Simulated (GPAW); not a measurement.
**Cost against accuracy in the optics of MoI2O2 (model structure)**

How far do the settings move the optical read-outs of MoI2O2 (model structure)? The structure is a model built here, which may or may not match a known phase. The cell given below was relaxed beforehand with the unnamed code.

Program: GPAW 26.7.0. Level of theory: DFT, PBE, plane-wave PAW (GPAW data sets), scalar-relativistic, RPA, optical limit. Results are calculated unless marked as measured.

**1. The structure**

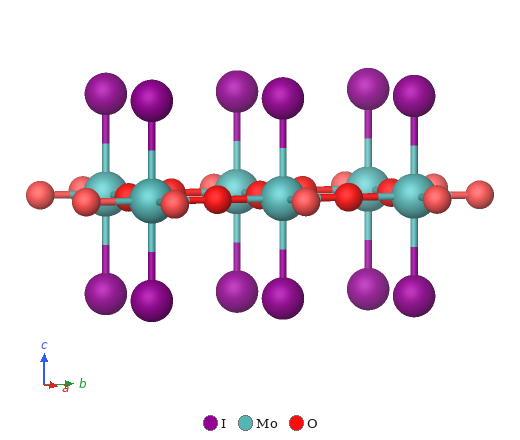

The starting structure, seen from the side, with the c axis up (iodine purple, molybdenum teal, oxygen red). 1×2×1 cells are drawn. Some periodic images of atoms are drawn too.

The cell holds 5 atoms: 2 I, 1 Mo and 2 O. Cell: a = 3.801 Å, b = 3.802 Å, c = 21.345 Å, α = 90.0°, β = 90.0°, γ = 90.0°. All W replaced by Mo in a single layer of WI2O2. Vacuum lies along c.

**2. Ground state**

The self-consistent density comes first; it also tells whether there is a gap, which decides the occupations and the need for a Drude term.

This step: DFT, PBE, plane-wave PAW (GPAW data sets), scalar-relativistic, ground state (GPAW 26.7.0).

File gs.py:

```python
from ase import Atoms
from ase.dft.bandgap import bandgap
from gpaw import GPAW, PW, FermiDirac

atoms = Atoms(['I', 'I', 'Mo', 'O', 'O'],
              cell=[[3.80148353, 0.00000000, 0.00000000],
                    [0.00000000, 3.80157372, 0.00000000],
                    [0.00000000, 0.00000000, 21.34500075]],
              scaled_positions=[[1.00000000, 1.00000000, 0.62837344],
                                [0.00000000, 0.00000000, 0.37162656],
                                [0.00000000, 0.00000000, 0.50000000],
                                [0.50000000, 1.00000000, 0.50000000],
                                [0.00000000, 0.50000000, 0.50000000]],
              pbc=[True, True, False])
atoms.calc = GPAW(mode=PW(450), xc='PBE', kpts={'size': (6, 6, 1), 'gamma': True},
                  occupations=FermiDirac(0.05), maxiter=150, txt='gs.txt')
print('energy (eV)', atoms.get_potential_energy())
print('Fermi level (eV)', atoms.calc.get_fermi_level())
print('valence electrons', atoms.calc.get_number_of_electrons())
print('gap (eV)', bandgap(atoms.calc, output=None)[0])
print('direct gap (eV)', bandgap(atoms.calc, direct=True, output=None)[0])
atoms.calc.write('gs.gpw')
```

Started as:

```console
> OMP_NUM_THREADS=1 python gs.py
```

Numbers of over 12 decimals in the logs are rounded to 6 here.

The log of the run:

```text
__  _  _
 | _ |_)|_||  |
 |__||  | ||/\| - 26.7.0

Versions:
  Python: 3.12.14
  ASE:    3.29.0
  Numpy:  2.5.5
  Scipy:  1.18.1
  Libxc:  7.0.0

Input parameters:
  mode=PW(ecut=450.000000),
  kpts=MonkhorstPack(size=(6, 6, 1), gamma=True),
  maxiter=150,
  occupations=Occupations(name='fermi-dirac', width=0.05, fixmagmom=False),
  xc=XC(name='PBE')

Diagonalizing LCAO Hamiltonian
Converting LCAO to pw mode
[...]
|          0 |       -64.465 |     2.000 |
|        ... |               |           |
|         13 |        -4.128 |     2.000 |
|         14 |        -4.128 |     2.000 |
[...]
|         26 |         3.204 |     0.000 |
|         27 |         3.862 |     0.000 |

No gap
No difference between direct/indirect transitions
vacuum-level: 3.645  # V

--- standard output ---
energy (eV) -28.488008
Fermi level (eV) -1.625814
valence electrons 40.0
gap (eV) 0.0
direct gap (eV) 0.0
[key lines of the parts left out:]
Converged in 13 steps
Free energy:     -28.496133
dipole moment: (-25.142387, -62.400064, 0.000194)  # |e|*Ang
```

Wall time 47 s (1 thread of Arm Neoverse V2, shared host); peak memory 0.27 GiB.

Read-outs, printed or worked out from the files:

* energy: -28.49 eV
* Fermi energy: -1.626 eV
* electrons: 40

There are states at the Fermi level within the smearing, so the occupations stay smeared and the carriers get a Drude term.

**3. Bands for the response**

At the fixed density, many empty bands are solved on the mesh of the response, since the spectrum sums over them.

This step: DFT, PBE, plane-wave PAW (GPAW data sets), scalar-relativistic, bands at fixed density (GPAW 26.7.0).

File nscf.py:

```python
from ase.dft.bandgap import bandgap
from gpaw import GPAW, FermiDirac

calc = GPAW('gs.gpw').fixed_density(kpts={'size': (18, 18, 1), 'gamma': True}, nbands=55, convergence={'bands': 49},
                                    occupations=FermiDirac(0.05), txt='nscf.txt')
print('gap (eV)', bandgap(calc, output=None)[0])
print('direct gap (eV)', bandgap(calc, direct=True, output=None)[0])
calc.write('full.gpw', mode='all')
```

Started as:

```console
> OMP_NUM_THREADS=1 python nscf.py
```

The log of the run:

```text
Diagonalizing LCAO Hamiltonian
Converting LCAO to pw mode
convergence criteria:
- Maximum integral of absolute [eigenst]ate change: 4e-08 eV^2 / valence electron
maximum number of iterations: 150

SCF iterations
|iter     |      energy | eigst |  dens |
|iter:   1||             | +3.07 |       |
|iter:   2||             | +1.73 |       |
|iter:   3||             | +0.85 |       |
[...]
|iter:  12||             | -6.50 |       |
|iter:  13||             | -7.06 |       |
|iter:  14||             | -7.56c|       |
SCF steps: 14
  __  _  _
 | _ |_)|_||  |
 |__||  | ||/\| - 26.7.0

Versions:
  Python: 3.12.14
  ASE:    3.29.0
  Numpy:  2.5.5
  Scipy:  1.18.1
  Libxc:  7.0.0

Input parameters:
  mode=PW(ecut=450.000000),
  convergence={'bands': 49},
  gpts=array([ 20,  20, 105]),
  kpts=MonkhorstPack(size=(18, 18, 1), gamma=True),
  maxiter=150,
  nbands=55,
  occupations=Occupations(name='fermi-dirac', width=0.05, fixmagmom=False),
  parallel={},
  xc=XC(name='PBE')

--- standard output ---
gap (eV) 0.0
direct gap (eV) 0.0
```

The job ended after 9.7 min (1 thread; peak memory 0.99 GiB).

**4. Dielectric function, RPA**

Transitions between filled and empty bands, summed over the zone, give the optical response, so mesh, band count and broadening shape it.

The induced potential is part of this response.

This step: DFT, PBE, plane-wave PAW (GPAW data sets), scalar-relativistic, RPA, optical limit (GPAW 26.7.0).

File df.py:

```python
from gpaw.response.df import DielectricFunction

df = DielectricFunction('full.gpw', frequencies={'type': 'nonlinear', 'domega0': 0.03, 'omega2': 8},
                        ecut=80,
                        eta=0.2,
                        nbands=49,
                        truncation='2D',
                        rate=0.05,
                        txt='df.txt')
for direction in ['x', 'y', 'z']:
    df.get_polarizability(xc='RPA', direction=direction, filename=f'df_{direction}.csv')
```

Started as:

```console
> OMP_NUM_THREADS=1 python df.py
```

The log of the run:

```text
Using integrator: PointIntegrator
NonLinearFrequencyDescriptor(from 0.000 to 77.986 eV, 517 points)
Nonperiodic BCs:  [False False  True]
Using integrator: PointIntegrator
NonLinearFrequencyDescriptor(from 0.000 to 77.986 eV, 517 points)
Nonperiodic BCs:  [False False  True]
Using integrator: PointIntegrator

Calculating chi0 body with:
    Ground state adapter containing:
    Number of spins: 1
    Number of kpoints: 324
    Number of irreducible kpoints: 100
    Number of completely occupied states: 18
    Number of partially occupied states: 23

[...]
Integral kind: spectral function wings

Calculating drude chi0 with:
    Number of frequency points:517
    Plasma frequency decay rate: 0.05 eV

    Ground state adapter containing:
    Number of spins: 1
    Number of kpoints: 324
    Number of irreducible kpoints: 100
    Number of completely occupied states: 18
    Number of partially occupied states: 23

Symmetries of q_c:
    Direct symmetries (Uq -> q): 8
    Indirect symmetries (TUq -> q): 0
In total 8 allowed symmetries.

100 groups of equivalent kpoints. 69.135802% reduction.

Integral kind: intraband
Plasma frequency:
[[1.32+0.j 0.  +0.j 0.  +0.j]
 [0.  +0.j 1.32+0.j 0.  +0.j]
 [0.  +0.j 0.  +0.j 0.  +0.j]]
```

Wall time 5 min (1 thread); peak memory 6 GiB.

Read-outs, printed or worked out from the files:

- strongest absorbance peak: 1.317 eV
- peak absorbance: 14.96 %

The absorbance of the free sheet, E ∥ x or y by photon energy; read off at these points:

```csv
photon energy (eV),"absorbance of the free sheet, E ∥ x or y (%)"
0.50,1.32
1.00,5.35
1.31,14.9
1.50,11.3
2.00,5.43
2.50,3.57
3.00,3.33
3.50,3.36
4.00,3.73
4.50,4.30
5.00,3.44
5.50,4.29
6.00,4.68
6.50,4.21
7.00,5.35
7.50,7.01
8.00,9.39
8.50,10.8
9.00,11.2
9.15,11.6
```

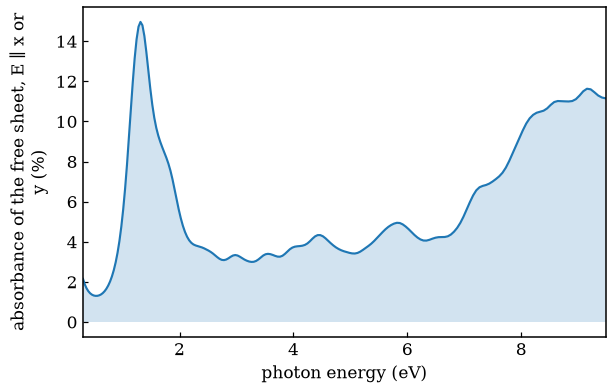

Absorbance of the free sheet, E ∥ x or y, plotted against photon energy.

**5. Broadening, 0.3 eV**

Only the lines' width or shape changes, not the transitions.

df.py: that of step 4 with these lines changed.

```diff
@@ -4,3 +4,3 @@
                         ecut=80,
-                        eta=0.2,
+                        eta=0.3,
                         nbands=49,
@@ -9,3 +9,3 @@
                         txt='df.txt')
-for direction in ['x', 'y', 'z']:
+for direction in ['x']:
     df.get_polarizability(xc='RPA', direction=direction, filename=f'df_{direction}.csv')
```

Started as:

```console
> OMP_NUM_THREADS=1 python df.py
```

The log of the run:

```text
Using integrator: PointIntegrator
NonLinearFrequencyDescriptor(from 0.000 to 77.986 eV, 517 points)
Nonperiodic BCs:  [False False  True]
Using integrator: PointIntegrator
NonLinearFrequencyDescriptor(from 0.000 to 77.986 eV, 517 points)
Nonperiodic BCs:  [False False  True]
Using integrator: PointIntegrator

Calculating chi0 body with:
    Ground state adapter containing:
    Number of spins: 1
    Number of kpoints: 324
    Number of irreducible kpoints: 100
    Number of completely occupied states: 18
    Number of partially occupied states: 23

[...]
Integral kind: spectral function wings

Calculating drude chi0 with:
    Number of frequency points:517
    Plasma frequency decay rate: 0.05 eV

    Ground state adapter containing:
    Number of spins: 1
    Number of kpoints: 324
    Number of irreducible kpoints: 100
    Number of completely occupied states: 18
    Number of partially occupied states: 23

Symmetries of q_c:
    Direct symmetries (Uq -> q): 8
    Indirect symmetries (TUq -> q): 0
In total 8 allowed symmetries.

100 groups of equivalent kpoints. 69.135802% reduction.

Integral kind: intraband
Plasma frequency:
[[1.32+0.j 0.  +0.j 0.  +0.j]
 [0.  +0.j 1.32+0.j 0.  +0.j]
 [0.  +0.j 0.  +0.j 0.  +0.j]]
```

Wall time 3.4 min (1 thread); peak memory 6 GiB.

Numbers from this step:

- strongest absorbance peak: 1.349 eV
- peak absorbance: 11.54 %

The runs together. Absorbance of the free sheet against photon energy; read off at these points:

```
photon energy (eV)  base run (%)  broadening, 0.3 eV (%)
              0.50          1.32                    1.42
              1.00          5.35                    5.42
              1.31          14.9                    11.4
              1.35          14.8                    11.5
              1.50          11.3                    10.4
              2.00          5.43                    5.92
              2.50          3.57                    3.88
              3.00          3.33                    3.43
              3.50          3.36                    3.41
              4.00          3.73                    3.73
              4.50          4.30                    4.12
              5.00          3.44                    3.66
              5.50          4.29                    4.29
              6.00          4.68                    4.63
              6.50          4.21                    4.40
              7.00          5.35                    5.49
              7.50          7.01                    7.05
              8.00          9.39                    9.07
              8.50          10.8                    10.4
              9.00          11.2                    11.0
              9.15          11.6                    11.1
```

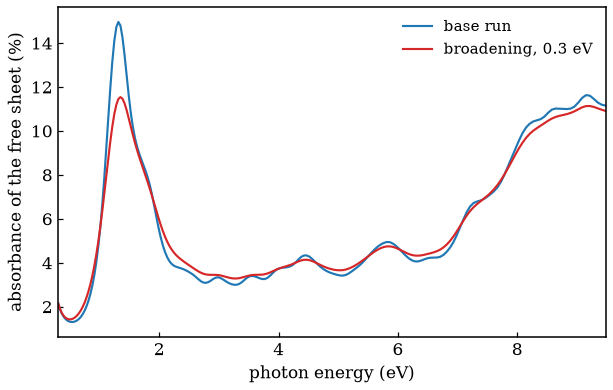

Absorbance of the free sheet, plotted against photon energy.

The strongest peak goes from 1.32 to 1.35 eV, at about the same cost with the bands' step included (this step alone took 3.4 min, against 5 min). The two runs hold different numbers of directions, so their times don't compare closely.

**6. Carrier damping, 0.4 eV**

The Drude term's damping is changed.

df.py: that of step 5 with these lines changed.

```diff
@@ -4,6 +4,6 @@
                         ecut=80,
-                        eta=0.3,
+                        eta=0.2,
                         nbands=49,
                         truncation='2D',
-                        rate=0.05,
+                        rate=0.4,
                         txt='df.txt')
```

Started as:

```console
> OMP_NUM_THREADS=1 python df.py
```

The log of the run:

```text
Using integrator: PointIntegrator
NonLinearFrequencyDescriptor(from 0.000 to 77.986 eV, 517 points)
Nonperiodic BCs:  [False False  True]
Using integrator: PointIntegrator
NonLinearFrequencyDescriptor(from 0.000 to 77.986 eV, 517 points)
Nonperiodic BCs:  [False False  True]
Using integrator: PointIntegrator

Calculating chi0 body with:
    Ground state adapter containing:
    Number of spins: 1
    Number of kpoints: 324
    Number of irreducible kpoints: 100
    Number of completely occupied states: 18
    Number of partially occupied states: 23

[...]
Integral kind: spectral function wings

Calculating drude chi0 with:
    Number of frequency points:517
    Plasma frequency decay rate: 0.4 eV

    Ground state adapter containing:
    Number of spins: 1
    Number of kpoints: 324
    Number of irreducible kpoints: 100
    Number of completely occupied states: 18
    Number of partially occupied states: 23

Symmetries of q_c:
    Direct symmetries (Uq -> q): 8
    Indirect symmetries (TUq -> q): 0
In total 8 allowed symmetries.

100 groups of equivalent kpoints. 69.135802% reduction.

Integral kind: intraband
Plasma frequency:
[[1.32+0.j 0.  +0.j 0.  +0.j]
 [0.  +0.j 1.32+0.j 0.  +0.j]
 [0.  +0.j 0.  +0.j 0.  +0.j]]
```

It took 3.5 min on 1 thread; peak memory 6 GiB.

This step gave:

| Quantity | Value |
| --- | --- |
| strongest absorbance peak | 1.315 eV |
| peak absorbance | 15.40 % |

The runs together. The absorbance of the free sheet by photon energy; read off at these points:

```csv
photon energy (eV),base run (%),"carrier damping, 0.4 eV (%)"
1.0,5.35,-
1.3,14.9,15.3
2.0,5.43,5.70
3.0,3.33,3.46
4.0,3.73,3.80
5.0,3.44,3.49
6.0,4.68,4.72
7.0,5.35,5.37
8.0,9.39,9.40
9.0,11.2,11.2
9.2,11.6,11.6
```

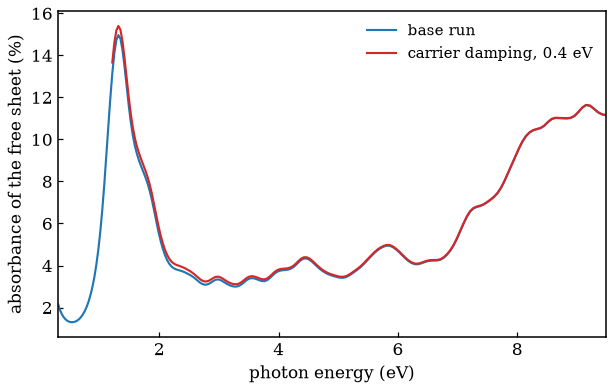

Absorbance of the free sheet against photon energy.

The strongest peak stays at 1.32 eV, at about the same cost with the bands' step included (this step alone took 3.5 min, against 5 min). The two runs hold different numbers of directions, so their times don't compare closely.

**7. Fewer bands**

The geometry of step 4 again, with the band count changed.

How many empty bands does the window need?

df.py: that of step 6 with these lines changed.

```diff
@@ -5,5 +5,5 @@
                         eta=0.2,
-                        nbands=49,
+                        nbands=29,
                         truncation='2D',
-                        rate=0.4,
+                        rate=0.05,
                         txt='df.txt')
```

Started as:

```console
> OMP_NUM_THREADS=1 python df.py
```

The log of the run:

```text
Using integrator: PointIntegrator
NonLinearFrequencyDescriptor(from 0.000 to 70.925 eV, 507 points)
Nonperiodic BCs:  [False False  True]
Using integrator: PointIntegrator
NonLinearFrequencyDescriptor(from 0.000 to 70.925 eV, 507 points)
Nonperiodic BCs:  [False False  True]
Using integrator: PointIntegrator

Calculating chi0 body with:
    Ground state adapter containing:
    Number of spins: 1
    Number of kpoints: 324
    Number of irreducible kpoints: 100
    Number of completely occupied states: 18
    Number of partially occupied states: 23

[...]
Integral kind: spectral function wings

Calculating drude chi0 with:
    Number of frequency points:507
    Plasma frequency decay rate: 0.05 eV

    Ground state adapter containing:
    Number of spins: 1
    Number of kpoints: 324
    Number of irreducible kpoints: 100
    Number of completely occupied states: 18
    Number of partially occupied states: 23

Symmetries of q_c:
    Direct symmetries (Uq -> q): 8
    Indirect symmetries (TUq -> q): 0
In total 8 allowed symmetries.

100 groups of equivalent kpoints. 69.135802% reduction.

Integral kind: intraband
Plasma frequency:
[[1.32+0.j 0.  +0.j 0.  +0.j]
 [0.  +0.j 1.32+0.j 0.  +0.j]
 [0.  +0.j 0.  +0.j 0.  +0.j]]
```

Run time: 2.5 min. Hardware: 1 thread; peak memory 5.9 GiB.

Read-outs, printed or worked out from the files:

| Quantity | Value |
| --- | --- |
| strongest absorbance peak | 1.317 eV |
| peak absorbance | 14.99 % |

The runs together. The absorbance of the free sheet by photon energy; read off at these points:

```
photon energy (eV)  base run (%)  fewer bands (%)
              0.50          1.32             1.32
              1.00          5.35             5.34
              1.31          14.9             15.0
              1.50          11.3             11.4
              2.00          5.43             5.46
              2.50          3.57             3.53
              3.00          3.33             3.26
              3.50          3.36             3.27
              4.00          3.73             3.60
              4.50          4.30             4.14
              5.00          3.44             3.27
              5.50          4.29                -
              6.00          4.68                -
              6.50          4.21                -
              7.00          5.35                -
              7.50          7.01                -
              8.00          9.39                -
              8.50          10.8                -
              9.00          11.2                -
              9.15          11.6                -
```

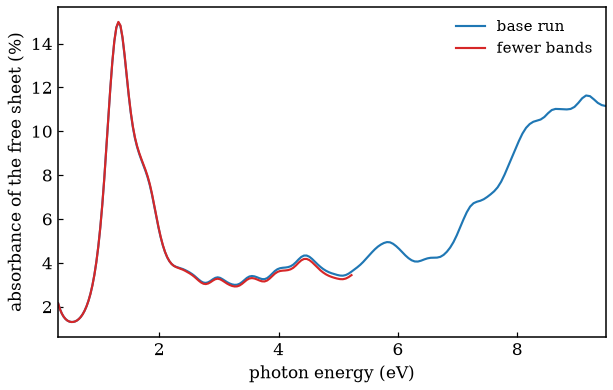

Absorbance of the free sheet, plotted against photon energy.

The strongest peak stays at 1.32 eV, at about the same cost with the bands' step included (this step alone took 2.5 min, against 5 min). The two runs hold different numbers of directions, so their times don't compare closely.

[end of part 1 of 2]

[Machine, clock and banner lines and Python warnings are left out of the logs.]

[Logs are printed without paths, hosts, clocks, repeated set-up lines and the standing remarks that a program may print on its own settings, such as how far it seeks lower states.]

[Hosts, paths, dates, database ids (printed as entryN), source tags and the programs' standing remarks are cut or masked in the printed files.]
